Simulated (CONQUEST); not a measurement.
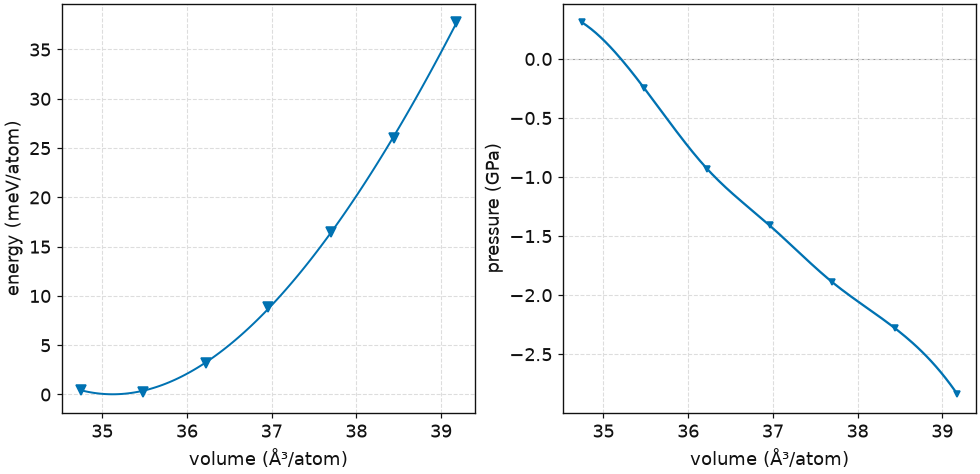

The figure shows the energy and pressure against volume for La, space group P6_3/mmc (No. 194).

Cell as given: a = 3.750 Å, b = 6.070 Å, c = 6.495 Å, α = 90.00°, β = 90.00°, γ = 90.00°; 4 atoms.

Method: DFT in numerical atomic orbitals with pseudopotentials, no spin polarisation; energies at scaled volumes of the given cell, shape and fractions fixed, counted from the fit's minimum, third-order Birch-Murnaghan fit (CONQUEST 1.3). Level: PBEsol.

```tsv
setting	value
k mesh	7×5×4
occupations	Fermi–Dirac
smearing width	0.05 eV
potentials	PseudoDojo NC PBEsol
program settings	basis DZP, grid points 36,60,64
```

What equilibrium volume and bulk modulus follow from the curve?

Answer. A third-order Birch–Murnaghan fit gives V0 = 35.12 Å³/atom, B0 = 32 GPa and B′ = 5.0.

How does the pressure vary with volume?

Answer. It falls from 0.31 GPa at volume 34.74 Å³/atom to −2.84 GPa at 39.18 Å³/atom, and changes sign near 35.15 Å³/atom.

Keep in mind: shape and atomic fractions are frozen while scaling, which makes layered, chain and framework solids too stiff.

Timing: the PBEsol equation of state behind this took 21 min (wall time) on one thread of Intel Xeon Platinum 8259CL (Skylake/Cascade Lake). The host was shared, so the time is rough.
